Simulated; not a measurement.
# SnO: a line through an energy map, part 2 of 2

Aim: follow the energy of SnO (P4/nmm, No. 129; 4 atoms in the cell) along one coordinate, equal normal strain along x and y, with the other held at amplitude of mode 4 (105 cm⁻¹) = 0.000 Å.

DFT PBE, scalar-relativistic, plane waves, PAW. The steps go on from the part before.

**6. Point (0.000 Å, 1.33 %)**

Input file input.yaml:

```yaml
crystal:
  lattice:
    - [3.918712069, 0.0, 0.0]
    - [0.0, 3.918712069, 0.0]
    - [0.0, 0.0, 5.0679375214]
  atoms:
    - { symbol: Sn, position: [0.0, 0.5, 0.2286909982] }
    - { symbol: Sn, position: [0.5, 0.0, 0.7713090018] }
    - { symbol: O, position: [0.0, 0.0, 0.0] }
    - { symbol: O, position: [0.5, 0.5, 0.0] }
basis:
  ecutwfc: 520.0
kpoints:
  mp_grid: { grid: [10, 10, 8] }
hamiltonian:
  xc: pbe
scf:
  occupations: { method: gaussian, width: 0.05 }
output:
  forces: true
  stress: true
  eigenvalues: true
```

The run is started by

```console
dft run input.yaml --threads 1 --pin off --max-ram 2048MiB --backend cpu --events-out ev --progress --plain --runs-dir out
```

Output, cut to the lines that bear on the results:

```text
Warning: RAYON_NUM_THREADS=1 ignored (pool sized by the plan → 1); use --threads N
[...]
Pseudopotentials: kind: paw
Pseudopotential: Sn, paw, valence charge 14, recommended cutoff 420 eV (normal), Sn.paw
Pseudopotential: O, paw, valence charge 6, recommended cutoff 420 eV (normal), O.paw
Functional definition: PBE
[...]
Crystal: 4 atoms, lattice volume = 77.825 Å³
Basis set: ecut = 520 eV, 2091 PW (Γ), exchange–correlation on 60×60×80 points (8 copies of the dense FFT grid, shifted against one another)
Bands: 24, of which v1, the nominal top of the filled ones, is band 20 counted from 1 (19 counted from 0)
Symmetry: 16 space group operations
Space group: P4/nmm (ITA 129), of the structure as read, at distance tolerance 4.3e-5 Å
k-points: 105 of 800
[...]
SCF iter   1: F=—  HF=-13183.404067 eV  |F-HF|=—  |Δ(HF+E_count)|=         —  Δρ=1.41e-3  dr2=8.91e-4  ethr=1.77e-3  ⟨swp⟩=6.1  Hψ=11852  notcnv=0
[...]
SCF iter   8: F=-13183.404186 eV  HF=-13183.404186 eV  |F-HF|=7.80e-9  |Δ(HF+E_count)|=   1.17e-8  Δρ=3.03e-6  dr2=7.80e-9  ethr=2.50e-10  ⟨swp⟩=5.1  Hψ=8808  notcnv=0
[...]
SCF converged after 8 iterations
Free energy (F): -13183.404186 eV
[...]
E sigma→0 (E₀):  -13183.404186 eV
Fermi energy:    8.581720 eV
[...]
--- Forces (eV/Å), atoms counted from 1 ---
  atom   1  Sn     0.00000000     0.00000000    -0.26854821
  atom   2  Sn     0.00000000     0.00000000     0.26854821
  atom   3  O      0.00000000     0.00000000     0.00000000
  atom   4  O      0.00000000     0.00000000    -0.00000000
[...]
--- Stress (GPa, compression-positive) ---
       -2.641227       0.000000       0.000000
        0.000000      -2.641227       0.000000
        0.000000       0.000000      -1.301647
  P = ⅓ Tr σ = -2.1947 GPa (-21.947 kbar)
--- Band table (eV; the first three rows and the last of 105) ---
[... band rows left out ...]
[...]
```

Run time: 9.6 s. Hardware: 1 thread of Intel Xeon Platinum 8488C (Sapphire Rapids), shared host; peak memory 0.52 GiB.

That is 17 meV from the zero.

**7. Changed: mp_grid.grid [7, 7, 5], dispersion d3bj**

input.yaml: that of step 6 with these lines changed.

```diff
@@ -13,5 +13,6 @@
 kpoints:
-  mp_grid: { grid: [10, 10, 8] }
+  mp_grid: { grid: [7, 7, 5] }
 hamiltonian:
   xc: pbe
+  dispersion: d3bj
 scf:
@@ -20,3 +21,3 @@
   forces: true
+  eigenvalues: true
   stress: true
-  eigenvalues: true
```

The run is started by

```console
dft run input.yaml --threads 1 --pin off --max-ram 2048MiB --backend cpu --events-out ev --progress --plain --runs-dir out
```

Output, cut to the lines that bear on the results:

```text
Warning: RAYON_NUM_THREADS=1 ignored (pool sized by the plan → 1); use --threads N
[...]
[... 4 set-up lines as earlier in the session ...]
[...]
Crystal: 4 atoms, lattice volume = 77.825 Å³
Basis set: ecut = 520 eV, 2091 PW (Γ), exchange–correlation on 60×60×80 points (8 copies of the dense FFT grid, shifted against one another)
Bands: 24, of which v1, the nominal top of the filled ones, is band 20 counted from 1 (19 counted from 0)
[... 2 set-up lines as earlier in the session ...]
k-points: 30 of 245
[...]
SCF iter   1: F=—  HF=-13184.248765 eV  |F-HF|=—  |Δ(HF+E_count)|=         —  Δρ=1.41e-3  dr2=8.88e-4  ethr=1.77e-3  ⟨swp⟩=6.1  Hψ=3356  notcnv=0
[...]
SCF iter   7: F=-13184.248722 eV  HF=-13184.248722 eV  |F-HF|=2.57e-8  |Δ(HF+E_count)|=   1.59e-7  Δρ=7.20e-6  dr2=3.61e-8  ethr=2.50e-10  ⟨swp⟩=6.2  Hψ=3065  notcnv=0
[...]
SCF converged after 7 iterations
Free energy (F): -13184.248722 eV
[...]
E sigma→0 (E₀):  -13184.248722 eV
Fermi energy:    8.683188 eV
[...]
--- Forces (eV/Å), atoms counted from 1 ---
  atom   1  Sn     0.00000000     0.00000000    -0.25285348
  atom   2  Sn     0.00000000     0.00000000     0.25285348
  atom   3  O      0.00000000     0.00000000     0.00000000
  atom   4  O      0.00000000     0.00000000     0.00000000
[...]
--- Stress (GPa, compression-positive) ---
       -4.370462       0.000000       0.000000
        0.000000      -4.370462       0.000000
        0.000000       0.000000      -3.015476
  P = ⅓ Tr σ = -3.9188 GPa (-39.188 kbar)
--- Band table (eV; the first three rows and the last of 30) ---
[... band rows left out ...]
[...]
```

Wall time 3.2 s (1 thread of Intel Xeon Platinum 8488C (Sapphire Rapids), shared host); peak memory 0.4 GiB.

| run | ending | energy change | pressure (GPa) | gap (eV) | force (eV/Å) | cycles | time |
| --- | --- | --- | --- | --- | --- | --- | --- |
| step 6 | converged | 0 | -2.2 | 0.62 | 0.27 | 8 | 9.6 s |
| variant | converged | -211.1 meV/atom (offset of the dispersion model) | -3.9 | 0.84 | 0.25 | 7 | 3.2 s |

Changing the k-point mesh and dispersion term moves the energy by -211.1 meV/atom, and the pressure goes from -2.2 to -3.9 GPa and the gap on the mesh goes from 0.62 to 0.84 eV. A gap read on a mesh depends on which points the mesh holds, and a coarse mesh shifts the density too. Cost: 7 SCF cycles against 8, 3.2 s against 9.6 s.

**8. The run at (0.000 Å, 2.67 %)**

input.yaml: that of step 6 with these lines changed.

```diff
@@ -2,4 +2,4 @@
   lattice:
-    - [3.918712069, 0.0, 0.0]
-    - [0.0, 3.918712069, 0.0]
+    - [3.9705335846, 0.0, 0.0]
+    - [0.0, 3.9705335846, 0.0]
     - [0.0, 0.0, 5.0679375214]
```

The run is started by

```console
dft run input.yaml --threads 1 --pin off --max-ram 2048MiB --backend cpu --events-out ev --progress --plain --runs-dir out
```

Output, cut to the lines that bear on the results:

```text
[...]
SCF converged after 7 iterations
Free energy (F): -13183.354644 eV
[...]
E sigma→0 (E₀):  -13183.354644 eV
Fermi energy:    8.181571 eV
[...]
--- Forces (eV/Å), atoms counted from 1 ---
  atom   1  Sn     0.00000000     0.00000000    -0.51207918
  atom   2  Sn     0.00000000     0.00000000     0.51207918
  atom   3  O      0.00000000     0.00000000     0.00000000
  atom   4  O      0.00000000     0.00000000     0.00000000
[...]
--- Stress (GPa, compression-positive) ---
       -4.960805       0.000000       0.000000
        0.000000      -4.960805       0.000000
        0.000000       0.000000      -2.432038
  P = ⅓ Tr σ = -4.1179 GPa (-41.179 kbar)
--- Band table (eV; the first three rows and the last of 105) ---
  k-point 0: bands = ["-13.6142", "-13.3320", "-13.3320", "-13.3310", "-13.3162", "-13.2981", "-13.2773", "-13.2664", "-13.2508", "-13.2508", "-11.1472", "-9.1382", "1.0612", "1.9211", "2.5690", "2.5690", "5.1253", "5.2999", "5.2999", "7.8041", "9.7030", "12.0717", "12.7064", "12.7064"]
[...]
```

Wall time 10 s (1 thread of Intel Xeon Platinum 8488C (Sapphire Rapids), shared host); peak memory 0.52 GiB.

That is 67 meV from the zero.

**9. The run at (0.000 Å, 4.00 %)**

input.yaml: that of step 8 with these lines changed.

```diff
@@ -2,4 +2,4 @@
   lattice:
-    - [3.9705335846, 0.0, 0.0]
-    - [0.0, 3.9705335846, 0.0]
+    - [4.0219683724, 0.0, 0.0]
+    - [0.0, 4.0219683724, 0.0]
     - [0.0, 0.0, 5.0679375214]
```

The run is started by

```console
dft run input.yaml --threads 1 --pin off --max-ram 2048MiB --backend cpu --events-out ev --progress --plain --runs-dir out
```

Output, cut to the lines that bear on the results:

```text
[...]
SCF converged after 7 iterations
Free energy (F): -13183.276815 eV
[...]
E sigma→0 (E₀):  -13183.276815 eV
Fermi energy:    7.801061 eV
[...]
--- Forces (eV/Å), atoms counted from 1 ---
  atom   1  Sn     0.00000000     0.00000000    -0.72973227
  atom   2  Sn     0.00000000     0.00000000     0.72973227
  atom   3  O     -0.00000000     0.00000000     0.00000000
  atom   4  O     -0.00000000     0.00000000    -0.00000000
[...]
--- Stress (GPa, compression-positive) ---
       -6.957240       0.000000       0.000000
        0.000000      -6.957240       0.000000
        0.000000       0.000000      -3.382867
  P = ⅓ Tr σ = -5.7658 GPa (-57.658 kbar)
--- Band table (eV; the first three rows and the last of 105) ---
  k-point 0: bands = ["-13.9092", "-13.6662", "-13.6662", "-13.6601", "-13.6529", "-13.6374", "-13.6162", "-13.6085", "-13.5930", "-13.5930", "-11.2428", "-9.3974", "0.9013", "1.6235", "2.4038", "2.4038", "4.9098", "5.0388", "5.0388", "7.3642", "9.2563", "11.7024", "12.2611", "12.2611"]
[...]
```

It took 10 s on 1 thread of Intel Xeon Platinum 8488C (Sapphire Rapids), shared host; peak memory 0.52 GiB.

On the map this point reads 144 meV.

**10. Results**

The summary covers parts 1 to 2.

| equal normal strain along x and y (%) | step | energy (meV) | slope (meV per %) | pressure (GPa) | band gap on the k-mesh (eV) | largest force on an atom (eV/Å) |
| --- | --- | --- | --- | --- | --- | --- |
| −4.00 | 3 | 180 | −95 | 8.8 | 0.09 | 0.99 |
| −2.67 | 4 | 77 | −60 | 5.5 | 0.23 | 0.63 |
| −1.33 | 5 | 18 | −28 | 2.5 | 0.37 | 0.30 |
| 0.00 | – | 0 | 0 | 0.0 | 0.50 | 0.00 |
| 1.33 | 6 | 17 | 25 | −2.2 | 0.62 | 0.27 |
| 2.67 | 8 | 67 | 48 | −4.1 | 0.73 | 0.51 |
| 4.00 | 9 | 144 | 68 | −5.8 | 0.83 | 0.73 |

Energies count from the relaxed high-symmetry cell. Rows without a step come from runs not printed here or follow by symmetry. Slopes come from the forces (and the stress, where the cell changes), not from differences of energies.

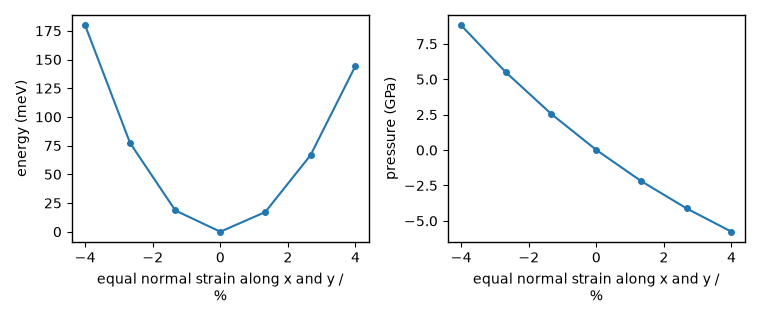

Energy and pressure along the line.

| run | outcome |
| --- | --- |
| step 7, run with mp_grid.grid [7, 7, 5], dispersion d3bj (against step 6) | -211.1 meV/atom; the pressure goes from -2.2 to -3.9 GPa; the gap on the mesh goes from 0.62 to 0.84 eV |

**Reading.** Along the line the energy is lowest at 0.00 %, 0 meV from the zero. Energies and slopes round the minimum, fitted together, put the minimum at 0.000 %, with a curvature of about 20 meV per %². The highest point computed, at −4.00 %, lies 180 meV above the lowest. This is one cut through a surface in two coordinates; it holds the lowest point sampled, which need not be a minimum. A rigid map gives upper bounds: relaxing the other coordinates can only lower a point.

The gaps are Kohn-Sham values of a semilocal functional, not quasiparticle or optical gaps. Such gaps usually fall short of the measured ones.
